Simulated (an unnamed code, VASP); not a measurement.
# VSb2: VASP beside the unnamed code, part 2 of 2

Wanted: the spread between two codes on one cell, functional and k mesh.

VASP 6.6.1 and the unnamed code.

So far. Step 2 (unnamed code: single point, PBEsol): The run ends at a pressure of -3.53 GPa, with forces up to 0.17 eV/Å.

## Step 3: VASP: single point, PBEsol

Level of this step: PBEsol, spin-polarised from a ferromagnetic start; plane waves and PAW (Sb, V_sv) (VASP).

The same cell, functional, mesh and smearing now go to VASP, with its own data sets and cutoff.

Lines of VASP's logs that name or quote its potential files are left out.

INCAR

```
SYSTEM = VSb2
PREC = Accurate
ENCUT = 400
EDIFF = 1E-05
NELM = 100
ISMEAR = 0
SIGMA = 0.05
LREAL = .FALSE.
ALGO = Normal
GGA = PS
NBANDS = 35
ISPIN = 2
MAGMOM = 0 0 0 0 2 2
LASPH = .TRUE.
LMAXMIX = 4
LORBIT = 11
LWAVE = .FALSE.
LCHARG = .FALSE.
KPAR = 8
```

POSCAR

```
VSb2
1.0
   -3.2769000000      3.2769000000      2.8183000000
    3.2769000000     -3.2769000000      2.8183000000
    3.2769000000      3.2769000000     -2.8183000000
Sb V
4 2
Direct
    0.8443200000      0.6556800000      0.5000000000
    0.3443200000      0.8443200000      0.1886400000
    0.1556800000      0.3443200000      0.5000000000
    0.6556800000      0.1556800000      0.8113600000
    0.7500000000      0.7500000000      0.0000000000
    0.2500000000      0.2500000000      0.0000000000
```

KPOINTS

```
Automatic mesh
0
Gamma
6 6 6
0 0 0
```

Potentials, in the order of the species: Sb and V_sv (PBE family, release 64).

Command:

```sh
mpirun -np 8 vasp_std
```

Numbers of over 12 decimals in the logs are rounded to 6 here.

What it wrote:

```text
[banner, memory and clock lines left out]
running    8 mpi-ranks, on    1 nodes
 distrk:  each k-point on    1 cores,    8 groups
 distr:  one band on    1 cores,    1 groups

 POSCAR found type information on POSCAR SbV
 POSCAR found :  2 types and       6 ions
|                                                                             |
|           W    W    AA    RRRRR   N    N  II  N    N   GGGG   !!!           |
|           W    W   A  A   R    R  NN   N  II  NN   N  G    G  !!!           |
|           W    W  A    A  R    R  N N  N  II  N N  N  G       !!!           |
|           W WW W  AAAAAA  RRRRR   N  N N  II  N  N N  G  GGG   !            |
|           WW  WW  A    A  R   R   N   NN  II  N   NN  G    G                |
|           W    W  A    A  R    R  N    N  II  N    N   GGGG   !!!           |
|                                                                             |
|     For optimal performance we recommend to set                             |
|       NCORE = 2 up to number-of-cores-per-socket                            |
|     NCORE specifies how many cores store one orbital (NPAR=cpu/NCORE).      |
|     This setting can greatly improve the performance of VASP for DFT.       |
|     The default, NCORE=1 might be grossly inefficient on modern             |
|     multi-core architectures or massively parallel machines. Do your        |
|     Unfortunately you need to use the default for GW and RPA                |
|     calculations (for HF NCORE is supported but not extensively tested      |
|     yet).                                                                   |
|                                                                             |

|                                                                             |
|               ----> ADVICE to this user running VASP <----                  |
|                                                                             |
|     You enforced a specific xc type in the INCAR file but a different       |
|     [... a line on the potential file left out ...]
|     I HOPE YOU KNOW WHAT YOU ARE DOING!                                     |
|                                                                             |

 LDA part: xc-table for (Slater+PW92), standard interpolation
 POSCAR, INCAR and KPOINTS ok, starting setup
 FFT: planning ... GRIDC
 FFT: planning ... GRID_SOFT
 FFT: planning ... GRID
 WAVECAR not read
 entering main loop
       N       E                     dE             d eps       ncg     rms          rms(c)
DAV:   1     0.377217881703E+03    0.37722E+03   -0.20131E+04  4968   0.988E+02
DAV:   2    -0.173716601048E+02   -0.39459E+03   -0.37524E+03  4750   0.315E+02
DAV:   3    -0.399775942447E+02   -0.22606E+02   -0.21686E+02  5067   0.761E+01
DAV:   4    -0.405314053155E+02   -0.55381E+00   -0.54897E+00  5151   0.115E+01
DAV:   5    -0.405388014385E+02   -0.73961E-02   -0.73919E-02  4868   0.158E+00    0.253E+01
DAV:   6    -0.440912763920E+02   -0.35525E+01   -0.30510E+01  4829   0.417E+01    0.226E+01
DAV:   7    -0.385952117360E+02    0.54961E+01   -0.21122E+01  4792   0.384E+01    0.103E+01
DAV:   8    -0.382908489843E+02    0.30436E+00   -0.19805E+00  4405   0.780E+00    0.363E+00
DAV:   9    -0.382614192213E+02    0.29430E-01   -0.17181E-01  4916   0.252E+00    0.134E+00
DAV:  10    -0.382595744769E+02    0.18447E-02   -0.73510E-03  4726   0.473E-01    0.774E-01
DAV:  11    -0.382585314745E+02    0.10430E-02   -0.42800E-03  5072   0.430E-01    0.287E-01
DAV:  12    -0.382584639108E+02    0.67564E-04   -0.68524E-04  4568   0.202E-01    0.129E-01
DAV:  13    -0.382584668283E+02   -0.29175E-05   -0.77825E-05  4566   0.468E-02
   1 F= -.38258467E+02 E0= -.38255546E+02  d E =-.584095E-02  mag=     0.3484
```

From OUTCAR (step 3):

```text
ion  position               nearest neighbor table
   1  0.844  0.656  0.500-   6 2.85   5 2.85   5 2.85   6 2.85   3 2.89   3 3.32   3 3.32   4 3.48
                             2 3.48   4 3.48   2 3.48   4 3.50   2 3.50   2 3.50   4 3.50
   2  0.344  0.844  0.189-   5 2.85   6 2.85   6 2.85   5 2.85   4 2.89   4 3.32   4 3.32   1 3.48
                             3 3.48   3 3.48   1 3.48   1 3.50   3 3.50   1 3.50   3 3.50
   3  0.156  0.344  0.500-   5 2.85   6 2.85   6 2.85   5 2.85   1 2.89   1 3.32   1 3.32   4 3.48
                             2 3.48   4 3.48   2 3.48   4 3.50   2 3.50   4 3.50   2 3.50
   4  0.656  0.156  0.811-   5 2.85   6 2.85   6 2.85   5 2.85   2 2.89   2 3.32   2 3.32   1 3.48
                             3 3.48   3 3.48   1 3.48   1 3.50   3 3.50   1 3.50   3 3.50
   5  0.750  0.750  0.000-   6 2.82   6 2.82   2 2.85   4 2.85   3 2.85   1 2.85   1 2.85   4 2.85
                             3 2.85   2 2.85
   6  0.250  0.250  0.000-   5 2.82   5 2.82   2 2.85   4 2.85   2 2.85   1 2.85   3 2.85   1 2.85
                             4 2.85   3 2.85

  LATTYP: Found a body centered tetragonal cell.
 ALAT       =     6.5538000000
 C/A-ratio  =     0.8600506576

 Subroutine GETGRP returns: Found 16 space group operations
 (whereof  8 operations were pure point group operations)

The static configuration has the point symmetry C_4h.
 The point group associated with its full space group is D_4h.

 Found     30 irreducible k-points:

   k-points           NKPTS =     30   k-points in BZ     NKDIM =     30   number of bands    NBANDS=     35

   dimension x,y,z NGX =    36 NGY =   36 NGZ =   36
   dimension x,y,z NGXF=    72 NGYF=   72 NGZF=   72

   ENCUT  =  400.0 eV  29.40 Ry    5.42 a.u.   8.85  8.85  8.85*2*pi/ulx,y,z

   NELECT =      46.0000    total number of electrons

 k-points in reciprocal lattice and weights: Automatic mesh
   0.00000000  0.00000000  0.00000000       0.005
   0.16666667 -0.00000000  0.00000000       0.037
   0.33333333  0.00000000  0.00000000       0.037
   0.50000000 -0.00000000  0.00000000       0.019
   0.16666667  0.16666667  0.00000000       0.037
   0.33333333  0.16666667  0.00000000       0.074
   0.50000000  0.16666667  0.00000000       0.074
  -0.33333333  0.16666667  0.00000000       0.074
  -0.16666667  0.16666667  0.00000000       0.019
[...]
-0.33333333 -0.33333333  0.33333333       0.009
   0.50000000  0.50000000  0.50000000       0.005

 average (electrostatic) potential at core
       1 -82.4338       2 -82.4338       3 -82.4338       4 -82.4338       5 -70.1526
       6 -70.1526

 E-fermi :  10.2729

 spin component 1
 k-point     1 :       0.0000    0.0000    0.0000
  band No.  band energies     occupation
    ...
     20       7.3795      1.00000
     21       8.2352      1.00000
     22       8.7687      1.00000
     23       9.9481      1.00000
     24      10.2306      0.88444
     25      11.0070      0.00000
     26      11.0070      0.00000
     27      11.1005      0.00000
     28      11.1005      0.00000
     29      11.4339      0.00000
    ...

 k-point     2 :       0.1667   -0.0000    0.0000
  band No.  band energies     occupation
    ...
     19       7.4583      1.00000
     20       7.9838      1.00000
     21       8.1767      1.00000
     22       8.8097      1.00000
     23      10.2373      0.84358
     24      10.2745      0.48224
     25      10.7949      0.00000
     26      10.8186      0.00000
     27      11.3183      0.00000
     28      11.3437      0.00000
    ...

 k-point     3 :       0.3333    0.0000    0.0000
  band No.  band energies     occupation
    ...
     19       8.2966      1.00000
     20       8.3374      1.00000
     21       8.9938      1.00000
     22       9.3167      1.00000
     23      10.1816      0.99512
     24      10.3980      0.00020
     25      10.5618      0.00000
     26      10.7247      0.00000
     27      11.3553      0.00000
     28      11.6141      0.00000
    ...

 k-point     4 :       0.5000   -0.0000    0.0000
  band No.  band energies     occupation
    ...
     20       8.5937      1.00000
     21       9.3875      1.00000
     22       9.3875      1.00000
     23      10.2081      0.96668
     24      10.2081      0.96668
     25      10.5855      0.00000
     26      10.5855      0.00000
     27      11.4010      0.00000
     28      11.4010      0.00000
     29      12.1126      0.00000
    ...

 k-point     5 :       0.1667    0.1667    0.0000
  band No.  band energies     occupation
    ...
     19       8.1891      1.00000
     20       8.3398      1.00000
     21       8.8207      1.00000
     22       9.2158      1.00000
     23      10.0243      1.00000
     24      10.3665      0.00407
     25      10.4693      0.00000
     26      10.6922      0.00000
     27      11.3673      0.00000
     28      11.7375      0.00000
    ...

 k-point     6 :       0.3333    0.1667    0.0000
  band No.  band energies     occupation
    ...
     20       8.7178      1.00000
     21       8.9931      1.00000
     22       9.4653      1.00000
     23       9.8771      1.00000
     24      10.1732      0.99761
     25      10.6581      0.00000
     26      10.8043      0.00000
     27      11.3662      0.00000
     28      11.7611      0.00000
     29      11.8832      0.00000
    ...

  Total       -2.3964855     -2.3964855     -3.8815289      0.0000000     -0.0000000      0.0000000
  in kB      -31.7184388    -31.7184388    -51.3735786      0.0000000     -0.0000000      0.0000000
  external PRESSURE =     -38.2701521 kB  Pullay stress =       0.0000000 kB

  energy-cutoff  :      400.00
  volume of cell :      121.05
      direct lattice vectors                 reciprocal lattice vectors
    -3.276900000  3.276900000  2.818300000     0.000000000  0.152583234  0.177411915
     3.276900000 -3.276900000  2.818300000     0.152583234  0.000000000  0.177411915
     3.276900000  3.276900000 -2.818300000     0.152583234  0.152583234  0.000000000

 POSITION                                       TOTAL-FORCE (eV/Angst)
 -----------------------------------------------------------------------------------
      1.02030      2.25660      2.81830         0.128805     -0.128805     -0.000000
      2.25660     -1.02030      2.81830        -0.128805     -0.128805     -0.000000
      2.25660      1.02030      0.00000        -0.128805      0.128805     -0.000000
      1.02030      4.29720     -0.00000         0.128805      0.128805      0.000000
      0.00000      0.00000      4.22745        -0.000000      0.000000     -0.000000
      0.00000      0.00000      1.40915        -0.000000      0.000000     -0.000000
 -----------------------------------------------------------------------------------
    total drift:                                0.000000     -0.000000      0.000000

  FREE ENERGIE OF THE ION-ELECTRON SYSTEM (eV)
  ---------------------------------------------------
  free  energy   TOTEN  =       -38.2584668283 eV

  energy  without entropy=      -38.2526258773  energy(sigma->0) =      -38.25554635

 total charge
# of ion       s       p       d       tot
------------------------------------------
    1        1.154   1.231   0.059   2.443
    2        1.154   1.231   0.059   2.443
    3        1.154   1.231   0.059   2.443
    4        1.154   1.231   0.059   2.443
    5        2.216   6.152   3.130  11.497
    6        2.216   6.152   3.130  11.497
--------------------------------------------------
tot          9.048  17.227   6.494  32.769

 magnetization (x)
# of ion       s       p       d       tot
------------------------------------------
    1       -0.001  -0.006   0.001  -0.006
    2       -0.001  -0.006   0.001  -0.006
    3       -0.001  -0.006   0.001  -0.006
    4       -0.001  -0.006   0.001  -0.006
    5        0.004   0.002   0.164   0.170
    6        0.004   0.002   0.164   0.170
--------------------------------------------------
tot          0.005  -0.022   0.332   0.315

[... 6 further parts left out ...]
```

The run ends at a pressure of -3.83 GPa, with forces up to 0.18 eV/Å.

## Step 4: Differences

Known differences besides the PAW data sets themselves: the data sets hold 86 valence electrons in the unnamed code (default PAW (the set named soft_2) files) and 46 in VASP; the cutoff is 420 eV in the unnamed code and 400 eV in VASP; the unnamed code makes its cores anew for this functional, VASP keeps those of its PBE data sets; site moments are counted in spheres of each program's own size. Total energies have different zeros and are not compared.

Both answers:

```
         quantity  unnamed  VASP  difference
   pressure (GPa)   -3.53  -3.83       +0.30
total moment (μB)    0.32   0.35       -0.03
moment on V6 (μB)    0.15   0.17       -0.02
moment on V5 (μB)    0.15   0.17       -0.02
```

Forces (eV/Å; atoms numbered as in POSCAR):

```
atom        unnamed x, y, z           VASP x, y, z
 Sb1   0.118, -0.118, 0.000   0.129, -0.129, 0.000
 Sb2  -0.118, -0.118, 0.000  -0.129, -0.129, 0.000
 Sb3   -0.118, 0.118, 0.000   -0.129, 0.129, 0.000
 Sb4    0.118, 0.118, 0.000    0.129, 0.129, 0.000
  V5    0.000, 0.000, 0.000    0.000, 0.000, 0.000
  V6    0.000, 0.000, 0.000    0.000, 0.000, 0.000
```

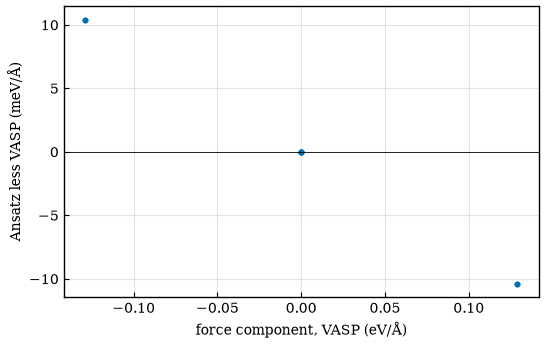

Difference of the force components against their size.

The forces differ by 6.9 meV/Å r.m.s., which is 8.1 % of the r.m.s. force of 0.09 eV/Å (both taken over all components). The unnamed code's pressure holds a Pulay correction of 0.05 GPa; VASP's holds none.

## Step 5: Looking for the cause

An all-electron run, which needs no data sets, serves as referee.

```
                              run  r.m.s. force difference (meV/Å)
                         as above                              6.9
The unnamed code's all-electron LAPW method                              7.0
```

The further unnamed-code run took 67 s on 4 threads of Intel Xeon Platinum 8488C (Sapphire Rapids), shared host.

## Step 6: What came out

```yaml
r_m_s_force_difference_single_point_pbesol: 6.9 meV/Å
```

What this shows: The r.m.s. force difference is 6.9 meV/Å (single point, PBEsol), within the 12 meV/Å picked in this series as the mark of a large difference. For single point, PBEsol: no further run halves the r.m.s. force difference; only the unnamed code's side was varied. The all-electron run, which needs no data set, lies 7.0 meV/Å from VASP, against 6.9 for the unnamed code's PAW result. Differences of this kind measure data sets and numerical settings, not the functional's error against experiment.

[Lines on the potential files, build, host, timing and source positions are cut from VASP's logs without a mark.]

[Logs are printed without paths, hosts, clocks, repeated set-up lines and the standing remarks that a program may print on its own settings, such as how far it seeks lower states.]

[Hosts, paths, dates, database ids (printed as entryN), source tags and the programs' standing remarks are cut or masked in the printed files.]
